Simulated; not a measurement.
## Run report: GaAs, field-gradient calculation

System: GaAs (I-4m2, 2 atoms in the cell).
Method: DFT, LDA, PAW with the program's default frozen-core files, scalar-relativistic, no spin polarisation.

The structure derives from an entry of the Crystallography Open Database. It belongs to a series of runs on one base structure; here: zz strain of +2 %, PAW files.

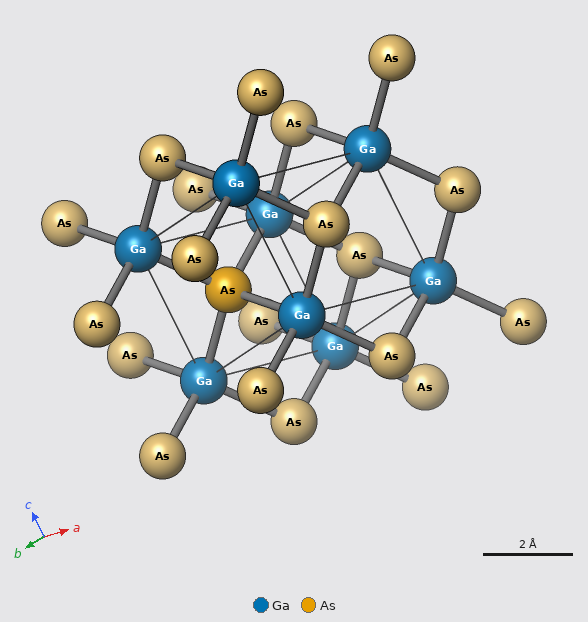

Figure 1. The structure (ball-and-stick view of the reduced cell, seen at an oblique angle; neighbours outside the cell are drawn fainter).

### Results in brief

```csv
quantity,value
outcome,converged
space group (tolerance 0.01 Å),I-4m2 (119)
electrons treated,28
free energy,−8481.2735 eV
Fermi energy,7.735 eV
pressure,−3.10 GPa
field gradient V_zz (10²¹ V/m²),"Ga −0.35, As 0.48"
largest force (length of the vector),under 0.001 eV/Å
hardware,"1 thread of Intel Xeon (Granite Rapids), 64 GiB of memory available, shared host"
wall time,6.7 s
peak memory,0.5 GiB
```

### Input file
```yaml
crystal:
  lattice:
    - [0.0, 2.82685, 2.883387]
    - [2.82685, 0.0, 2.883387]
    - [2.82685, 2.82685, 0.0]
  atoms:
    - { symbol: Ga, position: [0.0, 0.0, 0.0] }
    - { symbol: As, position: [0.75, 0.75, 0.75] }
kpoints:
  mp_grid: { grid: [11, 11, 11] }
scf:
  occupations: { method: fermi_dirac, width: 0.05 }
hamiltonian:
  xc: lda
  pseudopotentials: { kind: paw }
output:
  forces: true
  stress: true
  eigenvalues: true
  efg: { contact_densities: true }
  write_density: true
  write_potential: true
  elf: true
  volumetric_format: npy
```

Run as:
```bash
dft run input.yaml --threads 1 --pin off --max-ram 3072MiB --backend cpu --events-out ev --progress --plain --runs-dir out
```

### Output
```
Engine: dft, x86_64-unknown-linux-gnu
Pseudopotentials: kind: paw
Pseudopotential: Ga, paw, valence charge 13, recommended cutoff 420 eV (normal), Ga.paw
Pseudopotential: As, paw, valence charge 15, recommended cutoff 420 eV (normal), As.paw
Functional definition: SPW92
  exchange = slater_x
  correlation = pw_c
Crystal: 2 atoms, lattice volume = 46.083 Å³
Basis set: ecut = 420 eV, 909 PW (Γ)
Bands: 18, of which v1, the nominal top of the filled ones, is band 14 counted from 1 (13 counted from 0)
Symmetry: 8 space group operations
Space group: I-4m2 (ITA 119), of the structure as read, at distance tolerance 3.6e-5 Å
k-points: 126 of 1331 (time reversal used)
Non-local potential: Ga, projectors of the file, l = 0: 2, l = 1: 2, l = 2: 3, l = 3: 1
Non-local potential: As, projectors of the file, l = 0: 2, l = 1: 2, l = 2: 3, l = 3: 1
PAW form: soft (Blöchl's): semilocal exchange-correlation on the pseudo side does not see the compensation charge
PAW frozen core: Ga, regenerated for the run's functional, and the local potential with it (the file was generated under x = pbe(κ = 0.804, μ = 0.2195149727645171), c = pbe(β = 0.06672455060314922))
PAW frozen core: As, regenerated for the run's functional, and the local potential with it (the file was generated under x = pbe(κ = 0.804, μ = 0.2195149727645171), c = pbe(β = 0.06672455060314922))
PAW one-centre angular grid: Ga, 590 points (default); XC on 64 Gauss nodes
PAW one-centre angular grid: As, 590 points (default); XC on 64 Gauss nodes
Initial density: superposition of atomic densities (neutral atoms: chi_scale 0, normalization atom), corrected by the library's trained network
Initial wavefunctions: pseudopotential atomic-orbital guess
Functional: x = slater, c = lda
SCF iter   1: F=—  HF=-8481.276879 eV  |F-HF|=—  |Δ(HF+E_count)|=         —  Δρ=5.25e-3  dr2=8.81e-3  ethr=1.77e-3  ⟨swp⟩=5.9  Hψ=11020  notcnv=0
preconditioner: auto → none  [insulator: Δε(μ)=0.666 eV  Ē_g=15.370 eV  σ=0.050 eV  W_gap=0.58  n_scr=14 (ndim 8)  ℏωp=23.2 eV  f_vac=0.093  D(μ)=0.02/eV (n_scr^D=0)  ε∞_Penn≈3.3]
SCF iter   2: F=—  HF=-8481.273665 eV  |F-HF|=—  |Δ(HF+E_count)|=   3.21e-3  Δρ=2.57e-3  dr2=1.21e-3  ethr=3.15e-5  ⟨swp⟩=2.6  Hψ=5000  notcnv=0
SCF iter   3: F=—  HF=-8481.273574 eV  |F-HF|=—  |Δ(HF+E_count)|=   9.07e-5  Δρ=7.53e-4  dr2=2.21e-4  ethr=4.34e-6  ⟨swp⟩=2.0  Hψ=3376  notcnv=0
SCF iter   4: F=—  HF=-8481.273492 eV  |F-HF|=—  |Δ(HF+E_count)|=   8.25e-5  Δρ=2.66e-4  dr2=1.41e-5  ethr=7.90e-7  ⟨swp⟩=2.0  Hψ=3403  notcnv=0
SCF iter   5: F=—  HF=-8481.273489 eV  |F-HF|=—  |Δ(HF+E_count)|=   2.28e-6  Δρ=1.81e-5  dr2=9.56e-8  ethr=5.04e-8  ⟨swp⟩=2.1  Hψ=3039  notcnv=0
SCF iter   6: F=-8481.273489 eV  HF=-8481.273489 eV  |F-HF|=7.26e-9  |Δ(HF+E_count)|=   3.24e-9  Δρ=4.92e-6  dr2=5.62e-9  ethr=3.41e-10  ⟨swp⟩=5.1  Hψ=13225  notcnv=0
SCF 1 converged in 6 iterations: F = -8481.273489 eV  dr2 = 5.62e-9
  greatest PAW one-centre occupation: 0.999 electrons in one spin orbital (limit 2), on the As atom at site 1 (counted from 0), in its partial waves of l = 2
```

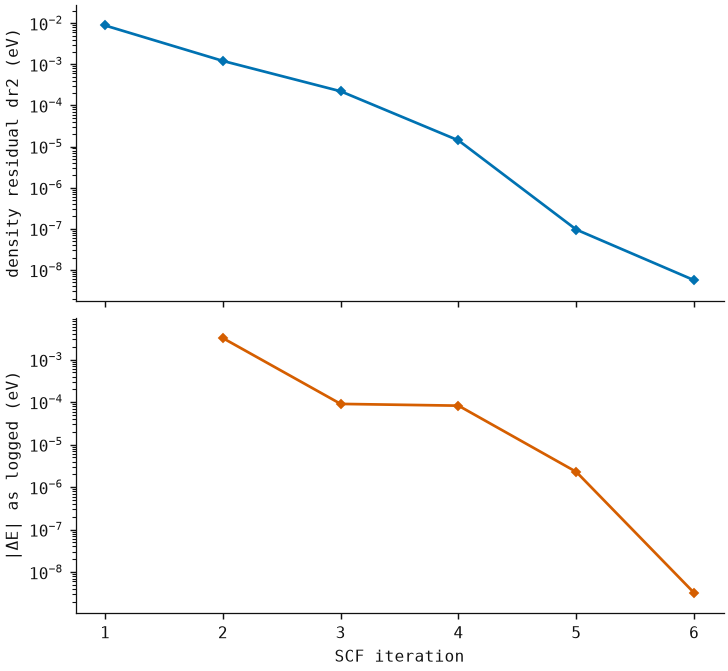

Figure 2. Convergence of the self-consistent field: density residual dr2 and size of the energy change against the SCF iteration. The residual falls at every step.

```
SCF converged after 6 iterations
Free energy (F): -8481.273489 eV
Harris-Foulkes:  -8481.273489 eV  (|F-HF|=7.26e-9)
Internal energy: -8481.273288 eV  (E = F + TS)
E sigma→0 (E₀):  -8481.273389 eV
Entropy (-TS):   -0.000202 eV (-0.101 meV/atom)
Fermi energy:    7.735079 eV
--- Per-component energies (eV) ---
  E_band       = -330.207364
  E_kinetic    = 219.645144
  E_local      = -3955.399587  (includes V_loc(G=0)·N_el)
  E_nonlocal   = -238.622708
  E_hartree    = 1984.804690
  E_xc         = -147.614580
  E_vxc        = -137.991591  (∫ρ·V_xc dr)
  E_paw        = -3666.758298  (= ΣΔE_a)
  E_vpaw       = -187.452109  (= ΣTr[D̂ρ^β])
  E_aug_tail   = -0.000132  (compensation charges beyond the density's cutoff)
  E_ewald      = -2681.131526
  E_core_change = 3.803710  (= ΣΔE_core)
  E_smearing   = -0.000202  (= −TS)
  E_closure    = 0.000000  (closes the sum)
  Σ components = -8481.273489   (vs F -8481.273489, Δ=0.00e0)
--- Forces (eV/Å), atoms counted from 1 ---
  atom   1  Ga    -0.00000000     0.00000000     0.00000000
  atom   2  As     0.00000000     0.00000000     0.00000000
  max |Σ_I F_I| component: 1.01e-16 eV/Å
--- Stress (GPa, compression-positive) ---
       -2.674481       0.000000       0.000000
       -0.000000      -2.674481       0.000000
        0.000000       0.000000      -3.953704
  P = ⅓ Tr σ = -3.1009 GPa (-31.009 kbar)
--- PAW observables at the nuclei: V_zz in 10²¹ V/m², potentials from the cell's mean, atoms counted from 1 ---
  atom   1  Ga V_zz =    -0.354933   η = 0.0000   by run symmetry: allowed
            electrostatic potential = -4130.398924 V   contact ρ = 186471.053618 e/Å³
  atom   2  As V_zz =    +0.479763   η = 0.0000   by run symmetry: allowed
            electrostatic potential = -4514.101819 V   contact ρ = 234349.881604 e/Å³
--- Band table (eV; the first three rows and the last of 126) ---
  k-point 0: bands = ["-27.6708", "-27.6708", "-27.6690", "-27.6620", "-27.6598", "-7.2620", "-7.2575", "-7.2575", "-7.1870", "-7.1845", "-5.0387", "7.5268", "7.6419", "7.6419", "7.7394", "11.2695", "11.2695", "11.3239"]
  k-point 1: bands = ["-27.6708", "-27.6708", "-27.6690", "-27.6620", "-27.6598", "-7.2662", "-7.2582", "-7.2557", "-7.1872", "-7.1845", "-4.9446", "6.1478", "7.4317", "7.5165", "8.7687", "11.4114", "11.4641", "11.5285"]
  k-point 2: bands = ["-27.6707", "-27.6706", "-27.6688", "-27.6619", "-27.6598", "-7.2826", "-7.2540", "-7.2511", "-7.1874", "-7.1843", "-4.6721", "4.5634", "7.1269", "7.2326", "8.9957", "11.8780", "11.8858", "12.3259"]
  k-point 125: bands = ["-27.6697", "-27.6693", "-27.6693", "-27.6624", "-27.6591", "-7.3603", "-7.2155", "-7.2135", "-7.2042", "-7.1774", "-2.6722", "0.7752", "4.7469", "5.1324", "9.2136", "9.7741", "16.8647", "17.0925"]
```

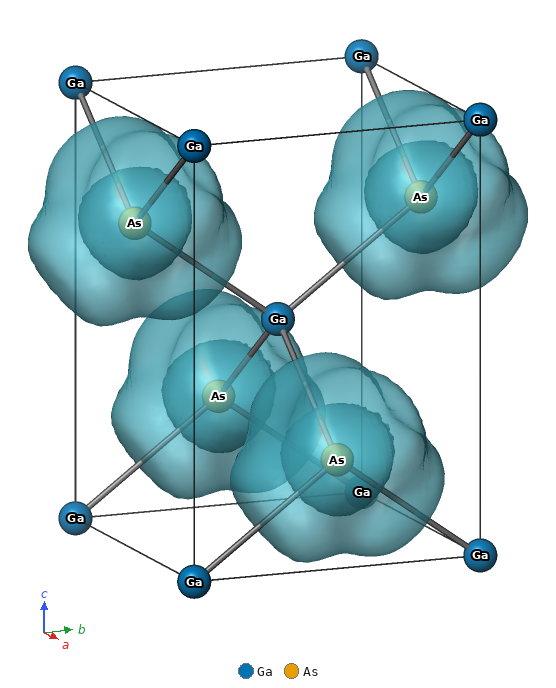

Figure 3. Isosurface of the ELF at 0.6 (cyan), seen slightly off an axis. Only the valence region is drawn (cores and ρ < 0.01 e/Å³ removed). Sticks mark near contacts. The outline is the cell set on symmetry axes. Values along the shortest contacts: Ga–As (2.46 Å): the ELF peaks at about 0.75 between the atoms, which marks localised, shared-pair bonding. Core electrons are frozen (PAW), so the fields are smoothed inside the atomic spheres.

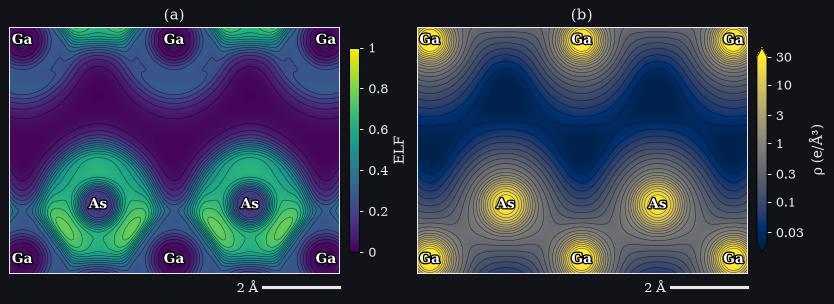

Figure 4. (a) ELF; (b) valence pseudo-density on the (100) plane of the conventional cell. Ga–As (2.46 Å): ρ at the midpoint is about 0.48 e/Å³; the ELF peaks at about 0.75 between the atoms (localised, shared-pair bonding). Away from the nuclei the density in this plane falls to 0.02 e/Å³ at its lowest. The strong features right at Ga lie inside the PAW spheres (semicore, d or f shells) and say nothing about bonding.
